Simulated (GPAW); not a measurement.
# Ga2S3 (Cc): G0W0 with GPAW, start to end, part 2 of 2

How does a plane-wave GW calculation on Ga2S3 (Cc) run from the first input to the gap?

GPAW 26.7.0; LDA and many-body steps on it, plane waves. Known limits of the many-body steps: not at the basis limit; no spin-orbit coupling; coarse k mesh.

So far. Step 3 (Bands along the symmetry lines): The gap is 1.694 eV, as in the run before at this level. Step 4 (Empty states on the mesh, 4×4×2 mesh, 728 bands): On this mesh the gap is 1.695 eV.

## (5) Screening and self-energy, 4×4×2 mesh, 333 bands, screening to 78 eV

G0W0 replaces the xc potential by the self-energy, built once from these orbitals. Only a window of levels is corrected, while the sums run over the empty bands that the input names.

This step: G0W0 on LDA, plane waves, PAW.

The input, run.py:

```python
import json
import numpy as np
from gpaw.mpi import world
from gpaw.response.g0w0 import G0W0

gw = G0W0('full.gpw',
    filename='gw',
    kpts=[0],
    bands=(22, 26),
    ecut=78,
    nbands=333,
    integrate_gamma='WS',
    ppa=True)
gw.calculate()
res = {mode: {k: v for k, v in r.items() if k != 'sigma_eskwn'}
       for mode, r in gw.all_results.items()}

if world.rank == 0:
    with open('result.json', 'w') as f:
        json.dump(res, f, default=lambda x: x.tolist())
```

Command:

```sh
$ mpirun -n 8 gpaw python run.py
```

Numbers of over 12 decimals in the logs are rounded to 6 here.

The program printed:

```text
Using integrator: PointIntegrator
FrequencyGridDescriptor(from 0.000+0.000j to 0.000+27.211j eV, 2 points)
Nonperiodic BCs:  [False False False]
Using integrator: PointIntegrator
FrequencyGridDescriptor(from 0.000+0.000j to 0.000+27.211j eV, 2 points)
Nonperiodic BCs:  [False False False]
  ___  _ _ _
 |   || | | |
 | | || | | |
 |__ ||_____|
 |___|

BZ k-points: Symmetries present (total): 1

  [... matrices ...]
32 k-points: 4 x 4 x 2 Monkhorst-Pack grid + [1/8,1/8,1/4]
20 k-points in the irreducible part of the Brillouin zone
       k-points in crystal coordinates                weights
   0:     0.00000000    0.00000000    0.00000000          1/32
   1:     0.00000000    0.00000000    0.50000000          1/32
   2:     0.00000000    0.25000000    0.00000000          2/32
   3:     0.00000000    0.25000000    0.50000000          2/32
   4:     0.00000000    0.50000000    0.00000000          1/32
   5:     0.00000000    0.50000000    0.50000000          1/32
   6:     0.25000000   -0.25000000    0.00000000          2/32
   7:     0.25000000   -0.25000000    0.50000000          2/32
   8:     0.25000000    0.00000000    0.00000000          2/32
   9:     0.25000000    0.00000000    0.50000000          2/32
          ...
  19:     0.50000000    0.50000000    0.50000000          1/32

Distributing spins, k-points and bands (1 x 1 x 4) over 8 processes
Number of blocks: 1

Quasi particle states:
k-points (IBZ indices): [0]
Band range: (22, 26)
  [... matrices ...]
Computational parameters:
Plane wave cut-off: 78 eV
Number of bands: 333
Coulomb cutoff: None
Broadening: 0.1 eV

fxc modes: GW
Kernel: RPA
Using Godby-Needs plasmon-pole approximation:
  Fitting energy: i*E0, E0 = 1.000 Hartree
Summing all q:

Calculating screened Coulomb potential
No Coulomb truncation
FrequencyGridDescriptor(from 0.000+0.000j to 0.000+27.211j eV, 2 points)
Removing empty qpoint cache files...

Calculating chi0 body with:
    Ground state adapter containing:
    Number of spins: 1
    Number of kpoints: 32
    Number of irreducible kpoints: 20
    Number of completely occupied states: 24
    Number of partially occupied states: 24
    Occupied states memory: 13.125 M / cpu

    Linear response parametrization:
    q_c: [0.0, 0.0, 0.0]
    Number of frequency points: 2
    Planewave cutoff: 78.0
    Number of bands: 333
    Number of planewaves: 327
    Broadening (eta): 1e-06
    comm.size: 8
    kncomm.size: 8
    blockcomm.size: 1

    Memory estimate of potentially large arrays:
        chi0_wGG: 3.263214 M / cpu
Integrating chi0 body.

Symmetries of q_c:
    Direct symmetries (Uq -> q): 1
    Indirect symmetries (TUq -> q): 1
In total 2 allowed symmetries.

  [... matrices ...]
20 groups of equivalent kpoints. 37.5% reduction.

Integral kind: response function
Integrating chi0 head and wings.

Symmetries of q_c:
    Direct symmetries (Uq -> q): 1
    Indirect symmetries (TUq -> q): 1
In total 2 allowed symmetries.

  [... matrices ...]
20 groups of equivalent kpoints. 37.5% reduction.

Integral kind: response function wings

Calculating chi0 body with:
    Ground state adapter containing:
    Number of spins: 1
    Number of kpoints: 32
    Number of irreducible kpoints: 20
    Number of completely occupied states: 24
    Number of partially occupied states: 24
    Occupied states memory: 13.125 M / cpu

    Linear response parametrization:
[... the further q-points ...]

Results:
f:      Occupation numbers
eps:     KS-eigenvalues [eV]
vxc:     KS vxc [eV]
exx:     Exact exchange [eV]
sigma:   Self-energies [eV]
dsigma:  Self-energy derivatives
Z:       Renormalization factors
qp:      QP-energies [eV]

k-point 0 (0): (0.000, 0.000, 0.000)                GW
band       f     eps     vxc     exx   sigma  dsigma       Z      qp
                                                                   GW
  22   1.000   3.353 -15.852 -18.437   2.048  -0.288   0.776   2.936
  23   1.000   3.888 -15.569 -18.304   2.163  -0.291   0.775   3.445
  24   0.000   5.583 -15.075 -10.464  -3.205  -0.247   0.802   6.711
  25   0.000   6.113 -14.390  -9.709  -3.277  -0.247   0.802   7.238
```

It took 5.8 min on 8 MPI ranks of Arm Neoverse V2, shared host; peak memory 4.4 GiB; 43 min of CPU time.

Numbers from this step:

```yaml
g0w0_gap_on_the_points_computed: 3.266 eV
least_direct_g0w0_gap_on_the_computed_points: 3.266 eV
z_at_the_valence_top: 0.7748
z_at_the_conduction_bottom: 0.8022
starting_gap_on_the_mesh: 1.695 eV
k_of_the_valence_top: 0, 0, 0
k_of_the_conduction_bottom: 0, 0, 0
```

The gap on the mesh goes from 1.69 eV to 3.27 eV, a correction of +1.57 eV.

Limits: finite bands, cutoff and mesh; no spin-orbit coupling; coarse k mesh. v1 is the top filled band, c1 the lowest empty one. The levels before and after the correction (eV, zero at the valence-band top of each column):

```
           conduction bottom  valence top
Kohn-Sham               1.69         0.00
     G0W0               3.27         0.00
```

```
           level  energy (eV)
Kohn-Sham   Γ v2       -0.536
Kohn-Sham   Γ v1        0.000
Kohn-Sham   Γ c1        1.695
Kohn-Sham   Γ c2        2.224
     G0W0   Γ v2       -0.510
     G0W0   Γ v1        0.000
     G0W0   Γ c1        3.266
     G0W0   Γ c2        3.793
```

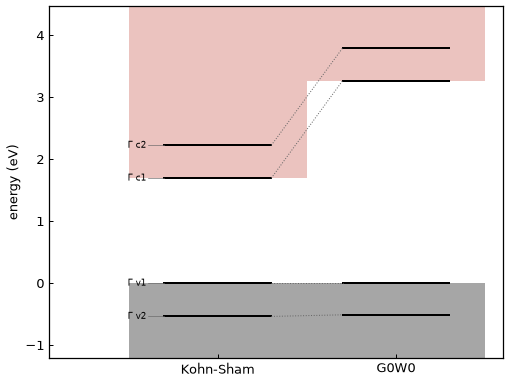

Levels before and after the correction. Shaded: valence and conduction bands.

## (6) Where the time went

Times are wall times on 8 MPI ranks of Arm Neoverse V2, shared host. The host was busy with other work, so they are no guide to cost.

| step | time | share | memory (GiB) |
| --- | --- | --- | --- |
| ground state | 23 s | 3 % | 1.5 |
| bands along the symmetry lines | 44 s | 6 % | 2.0 |
| empty states on the mesh | 5.9 min | 46 % | 17 |
| screening and self-energy | 5.8 min | 45 % | 4.4 |

## (7) What came out

| Property | Result |
| --- | --- |
| LDA gap | 1.69 eV, indirect (only 0 meV under the direct gap) |
| G0W0 gap on the mesh | 3.27 eV |
| GW settings | 4×4×2 mesh, 333 bands, screening to 78 eV, Godby-Needs plasmon pole |
| known limits | not at the basis limit; no spin-orbit coupling; coarse k mesh |

In words: G0W0 moves the gap on the mesh from 1.69 eV to 3.27 eV (+1.57 eV), with Z of 0.77 and 0.80 at the edges. Only 1 of the mesh's irreducible points was corrected, so a valley elsewhere could overtake. Bands and cutoff are finite, so the gap is not at the basis limit. The miss can reach some tenths of an eV and take either sign; the mesh is an error of its own. These stock PAW sets were not made for GW; the filled d or f shell of Ga lies in the frozen core, which bears on start and correction. In the G0W0 run levels were corrected at 1 k point alone, so a gap called «on the mesh» is the least over those, and an edge elsewhere would be missed. The 4×4×2 mesh is coarse for this cell, which bears on the long-range parts of exchange and screening. The many-body steps are scalar-relativistic: spin-orbit coupling is not in them.

[Paths, hosts, dates, memory and timing lines, banners, echoed tables and standing remarks are left out of the program output.]

[Logs are printed without paths, hosts, clocks, repeated set-up lines and the standing remarks that a program may print on its own settings, such as how far it seeks lower states.]

[Runs of the session that timed out or met a known fault of the program may be left out.]

[Hosts, paths, dates, database ids (printed as entryN), source tags and the programs' standing remarks are cut or masked in the printed files.]
